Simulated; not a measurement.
# C3H12GaN: one molecule under many settings, part 2 of 2

Gaussian basis; the settings change from run to run.

## Step 7: r2SCANh/def2-SVP

This run has atoms shaken by 0.08 Å, D3(BJ) with three-body dispersion.

in.yaml reads:

```yaml
crystal:
  periodic: [false, false, false]
  atoms:
    - {symbol: C, position_ang: [0.589487, 1.475792, -1.320764]}
    - {symbol: N, position_ang: [1.180314, 0.768327, 0.090130]}
    - {symbol: Ga, position_ang: [0.043613, -0.655708, 0.825655]}
    - {symbol: C, position_ang: [0.062625, -2.092991, -0.545951]}
    - {symbol: C, position_ang: [-1.707206, 0.328211, 1.255456]}
    - {symbol: H, position_ang: [1.240155, 2.315593, -1.734336]}
    - {symbol: H, position_ang: [0.568552, 0.550655, -2.094982]}
    - {symbol: H, position_ang: [-0.475282, 1.816112, -1.107952]}
    - {symbol: H, position_ang: [1.161141, 1.546216, 0.740390]}
    - {symbol: H, position_ang: [2.172111, 0.538298, -0.156448]}
    - {symbol: H, position_ang: [0.904050, -1.024868, 2.166173]}
    - {symbol: H, position_ang: [-0.523323, -2.984407, -0.191046]}
    - {symbol: H, position_ang: [1.127002, -2.204561, -0.856935]}
    - {symbol: H, position_ang: [-0.520856, -1.854536, -1.464341]}
    - {symbol: H, position_ang: [-2.223702, 0.506222, 0.249260]}
    - {symbol: H, position_ang: [-2.380362, -0.459354, 1.758661]}
    - {symbol: H, position_ang: [-1.601520, 1.108103, 1.819440]}
basis:
  gaussian: {orbitals: def2-SVP}
hamiltonian: {xc: {name: r2SCANh}, dispersion: d3bjatm}
output: {forces: true}
```

Run with:

```console
$ dft run in.yaml --threads 4 --pin off --events-out ev --progress --plain --max-ram 11315MiB
```

Output:

```text
Functional definition: r2SCANh
  name "r2SCANh"
  cite "Bursch, Neugebauer, Ehlert & Grimme, J. Chem. Phys. 156, 134105 (2022) doi:10.1063/5.0086040"
  cite "Furness, Kaplan, Ning, Perdew & Sun, J. Phys. Chem. Lett. 11, 8208 (2020) doi:10.1021/acs.jpclett.0c02405"
  cite "Furness, Kaplan, Ning, Perdew & Sun, J. Phys. Chem. Lett. 11, 9248 (2020) doi:10.1021/acs.jpclett.0c03077"
  parent r2scan
  parameter a = 0.1
  parameter k0 = 0.174
  parameter k1 = 0.065
  parameter a1 = 4.9479
  exchange = (1 - a)*r2scan_x(k0 = k0, k1 = k1, a1 = a1) + a*exact_x
  correlation = r2scan_c
1527 factors; integrals over basis functions are off by at most 1.5e-3 eV
mean field evaluation 1: about -57146.4186 eV, gradient 7.6e1 eV
mean field evaluation 2: about -57138.5873 eV, gradient 9.2e1 eV
mean field evaluation 4: about -57159.7463 eV, gradient 4.2e0 eV
mean field evaluation 8: about -57159.8648 eV, gradient 5.8e-2 eV
mean field evaluation 16: about -57159.8648 eV, gradient 8.3e-5 eV
mean field -57159.86483764 eV, -2100.5862884351 hartree, gradient 8.3e-5 eV, S^2 0.000000; 0 other end points of the search recorded, 0 dependent functions left out
the calculation of the forces begins
reference -57159.86484955 eV, -2100.5862888729 hartree; 34, 34 occupied and 114, 114 virtual orbitals, 1527 factors
Total energy: -57159.97301054 eV, -2100.5902637160 hartree
Atom 0 at     0.589487     1.475792    -1.320764 Å, force     0.255142    -2.697758     0.227306 eV/Å
Atom 1 at     1.180314     0.768327     0.090130 Å, force     0.294842     2.616652    -4.171094 eV/Å
Atom 2 at     0.043613    -0.655708     0.825655 Å, force    -1.190642    -1.038960     1.453784 eV/Å
Atom 3 at     0.062625    -2.092991    -0.545951 Å, force    -0.904096     0.321169    -0.560275 eV/Å
Atom 4 at    -1.707206     0.328211     1.255456 Å, force    -1.296522    -6.993988    -4.866108 eV/Å
Atom 5 at     1.240155     2.315593    -1.734336 Å, force    -0.589987    -1.012937     0.832903 eV/Å
Atom 6 at     0.568552     0.550655    -2.094982 Å, force    -0.040925     2.267651     1.730775 eV/Å
Atom 7 at    -0.475282     1.816112    -1.107952 Å, force     1.321674    -0.423388    -0.146030 eV/Å
Atom 8 at     1.161141     1.546216     0.740390 Å, force     0.441663     0.100659     0.404637 eV/Å
Atom 9 at     2.172111     0.538298    -0.156448 Å, force    -0.969029     0.226147     0.634781 eV/Å
Atom 10 at     0.904050    -1.024868     2.166173 Å, force    -0.134820     0.166607    -0.416690 eV/Å
Atom 11 at    -0.523323    -2.984407    -0.191046 Å, force     1.238489     0.207907     0.011433 eV/Å
Atom 12 at     1.127002    -2.204561    -0.856935 Å, force    -0.551848    -0.804810     0.228568 eV/Å
Atom 13 at    -0.520856    -1.854536    -1.464341 Å, force     0.327270     0.319479     0.157203 eV/Å
Atom 14 at    -2.223702     0.506222     0.249260 Å, force     0.465857     0.277208     1.275893 eV/Å
Atom 15 at    -2.380362    -0.459354     1.758661 Å, force     0.902483     1.123468    -0.435541 eV/Å
Atom 16 at    -1.601520     1.108103     1.819440 Å, force     0.430450     5.344892     3.638454 eV/Å
Dipole moment:     0.544104     0.916241    -0.682054 e Å
```

Wall time 4.8 s (4 threads of Arm Neoverse V2, shared host); peak memory 0.64 GiB.

Largest force 8.618 eV/Å, dipole 6.08 D.

## Step 8: B2GP-PLYP/def2-SVPD

This run has charge -1, multiplicity 2.

in.yaml reads:

```yaml
crystal:
  periodic: [false, false, false]
  atoms:
    - {symbol: C, position_ang: [0.651720, 1.433702, -1.193558]}
    - {symbol: N, position_ang: [1.180286, 0.872936, 0.052067]}
    - {symbol: Ga, position_ang: [-0.007072, -0.712555, 0.912214]}
    - {symbol: C, position_ang: [0.061838, -2.042095, -0.571658]}
    - {symbol: C, position_ang: [-1.717123, 0.263894, 1.222985]}
    - {symbol: H, position_ang: [1.278726, 2.232494, -1.598309]}
    - {symbol: H, position_ang: [0.569297, 0.636557, -1.931842]}
    - {symbol: H, position_ang: [-0.348076, 1.824991, -1.007546]}
    - {symbol: H, position_ang: [1.264697, 1.591207, 0.762939]}
    - {symbol: H, position_ang: [2.110715, 0.495241, -0.089442]}
    - {symbol: H, position_ang: [0.930685, -0.971402, 2.174401]}
    - {symbol: H, position_ang: [-0.366694, -2.992262, -0.240156]}
    - {symbol: H, position_ang: [1.086113, -2.253722, -0.893257]}
    - {symbol: H, position_ang: [-0.511600, -1.721412, -1.446126]}
    - {symbol: H, position_ang: [-2.232624, 0.509770, 0.290158]}
    - {symbol: H, position_ang: [-2.399221, -0.357759, 1.810047]}
    - {symbol: H, position_ang: [-1.570669, 1.190014, 1.787083]}
basis:
  gaussian: {orbitals: def2-SVPD}
total_charge: -1
magnetization: {spin_polarized: true, initial_magnetization: 1}
hamiltonian: {xc: {name: B2GP-PLYP}}
output: {forces: true}
```

Launched as before.

Output:

```text
Functional definition: B2GP-PLYP
  name "B2GP-PLYP"
  cite "Karton, Tarnopolsky, Lamère, Schatz & Martin, J. Phys. Chem. A 112, 12868 (2008) doi:10.1021/jp801805p"
  cite "Becke, Phys. Rev. A 38, 3098 (1988) doi:10.1103/PhysRevA.38.3098"
  cite "Lee, Yang & Parr, Phys. Rev. B 37, 785 (1988) doi:10.1103/PhysRevB.37.785"
  parameter a = 0.65
  parameter c = 0.36
  exchange = (1 - a)*b88_x + a*exact_x
  correlation = (1 - c)*lyp_c + c*(mp2_os + mp2_ss)
2109 factors; integrals over basis functions are off by at most 1.5e-3 eV
mean field evaluation 1: about -57129.1110 eV, gradient 2.8e1 eV
mean field evaluation 2: about -57129.1148 eV, gradient 2.8e1 eV
mean field evaluation 4: about -57133.4706 eV, gradient 2.4e0 eV
mean field evaluation 8: about -57133.5694 eV, gradient 2.6e-1 eV
mean field evaluation 16: about -57133.5778 eV, gradient 1.5e-3 eV
mean field evaluation 32: about -57132.9812 eV, gradient 3.1e0 eV
mean field -57133.57782020 eV, -2099.6202583625 hartree, gradient 6.4e-6 eV, S^2 0.750367; 4 other end points of the search recorded, 0 dependent functions left out
13 core orbitals not correlated: weight in the atoms' cores, before any rotation towards them, 1.000 or more for the frozen orbitals, at most 0.000 for the correlated occupied ones
reference -57133.57796652 eV, -2099.6202637395 hartree; 22, 21 occupied and 179, 180 virtual orbitals, 2109 factors
second order -28.71124602 eV of doubles, -0.00000000 eV of singles
the calculation of the forces begins
Total energy: -57143.91401509 eV, -2100.0001065183 hartree
Atom 0 at     0.651720     1.433702    -1.193558 Å, force    -0.022605    -0.062686     0.058081 eV/Å
Atom 1 at     1.180286     0.872936     0.052067 Å, force    -0.850486    -0.607524    -0.063093 eV/Å
Atom 2 at    -0.007072    -0.712555     0.912214 Å, force     0.696991     0.690584    -0.196179 eV/Å
Atom 3 at     0.061838    -2.042095    -0.571658 Å, force    -0.113278    -0.071295     0.140434 eV/Å
Atom 4 at    -1.717123     0.263894     1.222985 Å, force    -0.025429    -0.185229     0.051795 eV/Å
Atom 5 at     1.278726     2.232494    -1.598309 Å, force     0.184896     0.160161    -0.022400 eV/Å
Atom 6 at     0.569297     0.636557    -1.931842 Å, force     0.027989    -0.139661    -0.149942 eV/Å
Atom 7 at    -0.348076     1.824991    -1.007546 Å, force    -0.167004     0.112806     0.046481 eV/Å
Atom 8 at     1.264697     1.591207     0.762939 Å, force     0.109755     0.513032     0.349637 eV/Å
Atom 9 at     2.110715     0.495241    -0.089442 Å, force     0.600902    -0.123330    -0.145352 eV/Å
Atom 10 at     0.930685    -0.971402     2.174401 Å, force    -0.212078    -0.141936    -0.027880 eV/Å
Atom 11 at    -0.366694    -2.992262    -0.240156 Å, force    -0.167450    -0.293258     0.094177 eV/Å
Atom 12 at     1.086113    -2.253722    -0.893257 Å, force     0.217957     0.040526    -0.033228 eV/Å
Atom 13 at    -0.511600    -1.721412    -1.446126 Å, force    -0.086079     0.077575    -0.161674 eV/Å
Atom 14 at    -2.232624     0.509770     0.290158 Å, force    -0.073315     0.061116    -0.174485 eV/Å
Atom 15 at    -2.399221    -0.357759     1.810047 Å, force    -0.231154    -0.210827     0.158327 eV/Å
Atom 16 at    -1.570669     1.190014     1.787083 Å, force     0.110389     0.179946     0.075301 eV/Å
Dipole moment:    -0.468598    -0.010361    -0.451521 e Å
```

It took 51 s on 4 threads of Arm Neoverse V2, shared host; peak memory 1.3 GiB.

Largest force 1.047 eV/Å, ⟨S²⟩ 0.750.

## Step 9: SVWN5/def2-SVPD

Set apart from the defaults: unrestricted orbitals.

in.yaml, as its differences from that of step 8:

```diff
@@ -22,5 +22,4 @@
   gaussian: {orbitals: def2-SVPD}
-total_charge: -1
-magnetization: {spin_polarized: true, initial_magnetization: 1}
-hamiltonian: {xc: {name: B2GP-PLYP}}
+magnetization: {spin_polarized: true, initial_magnetization: 0}
+hamiltonian: {xc: {name: SVWN5}}
 output: {forces: true}
```

Same command.

Output:

```text
Functional definition: SVWN5
  name "SVWN5"
  cite "Dirac, Proc. Camb. Phil. Soc. 26, 376 (1930) doi:10.1017/S0305004100016108"
  cite "Slater, Phys. Rev. 81, 385 (1951) doi:10.1103/PhysRev.81.385"
  cite "Vosko, Wilk & Nusair, Can. J. Phys. 58, 1200 (1980) doi:10.1139/p80-159"
  exchange = slater_x
  correlation = vwn5_c
1865 factors; their error is unknown
mean field evaluation 1: about -57015.6149 eV, gradient 7.3e1 eV
mean field evaluation 2: about -56971.3787 eV, gradient 1.1e2 eV
mean field evaluation 4: about -57038.8904 eV, gradient 9.2e0 eV
mean field evaluation 8: about -57039.2503 eV, gradient 3.8e-1 eV
mean field evaluation 16: about -57039.1736 eV, gradient 1.3e-3 eV
mean field -57039.17357747 eV, -2096.1509664315 hartree, gradient 1.1e-5 eV, S^2 0.000000; 0 other end points of the search recorded, 0 dependent functions left out
the calculation of the forces begins
reference -57039.17363423 eV, -2096.1509685173 hartree; 34, 34 occupied and 180, 180 virtual orbitals, 1865 factors
Total energy: -57039.17363423 eV, -2096.1509685173 hartree
Atom 0 at     0.651720     1.433702    -1.193558 Å, force     0.295951    -0.320614     0.706042 eV/Å
Atom 1 at     1.180286     0.872936     0.052067 Å, force    -0.774139    -0.194696    -0.518103 eV/Å
Atom 2 at    -0.007072    -0.712555     0.912214 Å, force    -0.059199     0.119312    -0.211897 eV/Å
Atom 3 at     0.061838    -2.042095    -0.571658 Å, force     0.006103     0.611136     0.589041 eV/Å
Atom 4 at    -1.717123     0.263894     1.222985 Å, force     0.752626    -0.356526    -0.164000 eV/Å
Atom 5 at     1.278726     2.232494    -1.598309 Å, force     0.313723     0.393582    -0.194671 eV/Å
Atom 6 at     0.569297     0.636557    -1.931842 Å, force    -0.072520    -0.460426    -0.389054 eV/Å
Atom 7 at    -0.348076     1.824991    -1.007546 Å, force    -0.568475     0.182104     0.110671 eV/Å
Atom 8 at     1.264697     1.591207     0.762939 Å, force     0.016623     0.399409     0.507203 eV/Å
Atom 9 at     2.110715     0.495241    -0.089442 Å, force     0.564542    -0.310374    -0.044862 eV/Å
Atom 10 at     0.930685    -0.971402     2.174401 Å, force    -0.042718     0.024680    -0.074079 eV/Å
Atom 11 at    -0.366694    -2.992262    -0.240156 Å, force    -0.213429    -0.428621     0.185062 eV/Å
Atom 12 at     1.086113    -2.253722    -0.893257 Å, force     0.510259    -0.084224    -0.131563 eV/Å
Atom 13 at    -0.511600    -1.721412    -1.446126 Å, force    -0.300759     0.193896    -0.425777 eV/Å
Atom 14 at    -2.232624     0.509770     0.290158 Å, force    -0.234458     0.108045    -0.492664 eV/Å
Atom 15 at    -2.399221    -0.357759     1.810047 Å, force    -0.297591    -0.319662     0.269787 eV/Å
Atom 16 at    -1.570669     1.190014     1.787083 Å, force     0.103463     0.442979     0.278866 eV/Å
Dipole moment:     0.457449     0.707815    -0.456044 e Å
```

It took 3.2 s on 4 threads of Arm Neoverse V2, shared host; peak memory 0.64 GiB.

Largest force 0.952 eV/Å, dipole 4.60 D, ⟨S²⟩ 0.000.

## Step 10: B2GP-PLYP/x2c-TZVPPall

Set apart from the defaults: atoms shaken by 0.15 Å.

in.yaml reads:

```yaml
crystal:
  periodic: [false, false, false]
  atoms:
    - {symbol: C, position_ang: [0.763237, 1.591867, -1.098139]}
    - {symbol: N, position_ang: [1.178672, 0.790235, 0.023455]}
    - {symbol: Ga, position_ang: [-0.075858, -0.503463, 0.957836]}
    - {symbol: C, position_ang: [0.137383, -2.193298, -0.431089]}
    - {symbol: C, position_ang: [-1.657801, 0.365112, 0.999750]}
    - {symbol: H, position_ang: [1.230043, 2.181364, -1.428171]}
    - {symbol: H, position_ang: [0.289310, 0.814714, -1.779313]}
    - {symbol: H, position_ang: [-0.470872, 1.840703, -1.079444]}
    - {symbol: H, position_ang: [1.444653, 1.488284, 0.517450]}
    - {symbol: H, position_ang: [2.158511, 0.522280, 0.104505]}
    - {symbol: H, position_ang: [0.909982, -0.885647, 2.208672]}
    - {symbol: H, position_ang: [-0.232420, -2.922277, -0.118206]}
    - {symbol: H, position_ang: [0.972937, -2.226691, -0.937193]}
    - {symbol: H, position_ang: [-0.556444, -1.729670, -1.446553]}
    - {symbol: H, position_ang: [-2.089405, 0.731102, 0.326058]}
    - {symbol: H, position_ang: [-2.603422, -0.142788, 1.510301]}
    - {symbol: H, position_ang: [-1.637526, 1.144219, 2.058010]}
basis:
  gaussian: {orbitals: x2c-TZVPPall}
hamiltonian: {xc: {name: B2GP-PLYP}}
output: {forces: true}
```

Same command.

Output:

```text
Functional definition: B2GP-PLYP
  name "B2GP-PLYP"
  cite "Karton, Tarnopolsky, Lamère, Schatz & Martin, J. Phys. Chem. A 112, 12868 (2008) doi:10.1021/jp801805p"
  cite "Becke, Phys. Rev. A 38, 3098 (1988) doi:10.1103/PhysRevA.38.3098"
  cite "Lee, Yang & Parr, Phys. Rev. B 37, 785 (1988) doi:10.1103/PhysRevB.37.785"
  parameter a = 0.65
  parameter c = 0.36
  exchange = (1 - a)*b88_x + a*exact_x
  correlation = (1 - c)*lyp_c + c*(mp2_os + mp2_ss)
1956 factors; integrals over basis functions are off by at most 1.3e-3 eV
mean field evaluation 1: about -57645.0828 eV, gradient 7.0e1 eV
mean field evaluation 2: about -57645.2017 eV, gradient 7.0e1 eV
mean field evaluation 4: about -57655.8523 eV, gradient 5.0e0 eV
mean field evaluation 8: about -57655.9038 eV, gradient 5.3e-1 eV
mean field evaluation 16: about -57655.9044 eV, gradient 3.3e-4 eV
mean field -57655.90437171 eV, -2118.8154050848 hartree, gradient 2.3e-6 eV, S^2 0.000000; 0 other end points of the search recorded, 0 dependent functions left out
13 core orbitals not correlated: weight in the atoms' cores, before any rotation towards them, 1.000 or more for the frozen orbitals, at most 0.000 for the correlated occupied ones
reference -57655.90452623 eV, -2118.8154107633 hartree; 21, 21 occupied and 306, 306 virtual orbitals, 1956 factors
second order -32.58865915 eV of doubles, -0.00000000 eV of singles
the calculation of the forces begins
Total energy: -57667.63644352 eV, -2119.2465507716 hartree
Relativity: scalar
Atom 0 at     0.763237     1.591867    -1.098139 Å, force   -17.888315   -17.432150     4.791969 eV/Å
Atom 1 at     1.178672     0.790235     0.023455 Å, force     0.125867    -2.420324    -2.157437 eV/Å
Atom 2 at    -0.075858    -0.503463     0.957836 Å, force     3.259210    -4.294783    -0.446940 eV/Å
Atom 3 at     0.137383    -2.193298    -0.431089 Å, force    -0.925113    15.232514    -4.927650 eV/Å
Atom 4 at    -1.657801     0.365112     0.999750 Å, force     0.644967    -2.866128    15.253760 eV/Å
Atom 5 at     1.230043     2.181364    -1.428171 Å, force    11.877362    14.616813    -8.128753 eV/Å
Atom 6 at     0.289310     0.814714    -1.779313 Å, force     2.173812     0.722515    -0.708425 eV/Å
Atom 7 at    -0.470872     1.840703    -1.079444 Å, force     3.454307     0.696217     1.511342 eV/Å
Atom 8 at     1.444653     1.488284     0.517450 Å, force     0.592953     6.134973     6.332789 eV/Å
Atom 9 at     2.158511     0.522280     0.104505 Å, force     0.103301    -1.740808    -1.970774 eV/Å
Atom 10 at     0.909982    -0.885647     2.208672 Å, force    -0.634120     0.523446    -0.366202 eV/Å
Atom 11 at    -0.232420    -2.922277    -0.118206 Å, force    -5.589139   -11.520213     4.561717 eV/Å
Atom 12 at     0.972937    -2.226691    -0.937193 Å, force     4.765192    -0.706932    -1.793663 eV/Å
Atom 13 at    -0.556444    -1.729670    -1.446553 Å, force     1.301376    -1.572817     2.919444 eV/Å
Atom 14 at    -2.089405     0.731102     0.326058 Å, force    -5.683719     6.208316   -10.301744 eV/Å
Atom 15 at    -2.603422    -0.142788     1.510301 Å, force     2.155665    -0.166248    -1.061796 eV/Å
Atom 16 at    -1.637526     1.144219     2.058010 Å, force     0.266395    -1.414392    -3.507638 eV/Å
Dipole moment:     0.427694     0.966902    -0.351949 e Å
```

Wall time 37 s (4 threads of Arm Neoverse V2, shared host); peak memory 1.4 GiB.

Largest force 25.433 eV/Å, dipole 5.35 D.

## Step 11: All runs side by side

| level | charge | multiplicity | geometry | functions | energy (eV) | time |
| --- | --- | --- | --- | --- | --- | --- |
| r2SCAN50/STO-3G | 0 | 1 | relaxed | 50 | -56501.870 | 3.6 s |
| B2PLYP/def2-TZVPD | 0 | 1 | shaken | 310 | -57160.068 | 23 s |
| wB97M-V/cc-pVTZ-DK | 0 | 1 | relaxed | 331 | -57689.383 | 22 s |
| B97/def2-TZVPP | 0 | 1 | shaken | 340 | -57172.702 | 11 s |
| rPW86-PBE/6-31G* | 0 | 1 | shaken | 119 | -57188.706 | 3.9 s |
| r2SCANh/def2-SVP | 0 | 1 | shaken | 148 | -57159.973 | 4.8 s |
| B2GP-PLYP/def2-SVPD | -1 | 2 | relaxed | 214 | -57143.914 | 51 s |
| SVWN5/def2-SVPD | 0 | 1 | relaxed | 214 | -57039.174 | 3.2 s |
| B2GP-PLYP/x2c-TZVPPall | 0 | 1 | shaken | 340 | -57667.636 | 37 s |

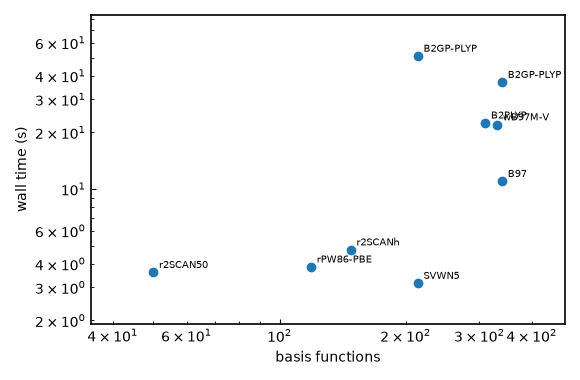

Wall time against the number of basis functions (shared host).

## Step 12: Summary of results

What follows sums up all 2 parts.

```
                                         quantity                      value
                                             runs                          9
                                         quickest     SVWN5/def2-SVPD, 3.2 s
                                          slowest  B2GP-PLYP/def2-SVPD, 51 s
spread of total energies, same state and geometry                  1187.5 eV
                  dipole, same state and geometry             4.60 to 6.02 D
```

**Reading.** Run time spans a factor of 16, from SVWN5/def2-SVPD to B2GP-PLYP/def2-SVPD. The jobs differ in tasks and options as well as level. The totals spread over 1188 eV; they can't be compared across methods or bases. Some of these runs are scalar-relativistic and others not, which shifts the totals of all-electron atoms past neon by eV; core potentials, where a basis has them, take the core out of the total altogether. At the PBE0-D4/def2-TZVP geometry and in the same state, runs without warnings or point charges leave forces up to 3.32 eV/Å (r2SCAN50/STO-3G), against 25.4 eV/Å where the atoms were moved. At that geometry and state the dipole changes by 31 % between the lowest and highest value.
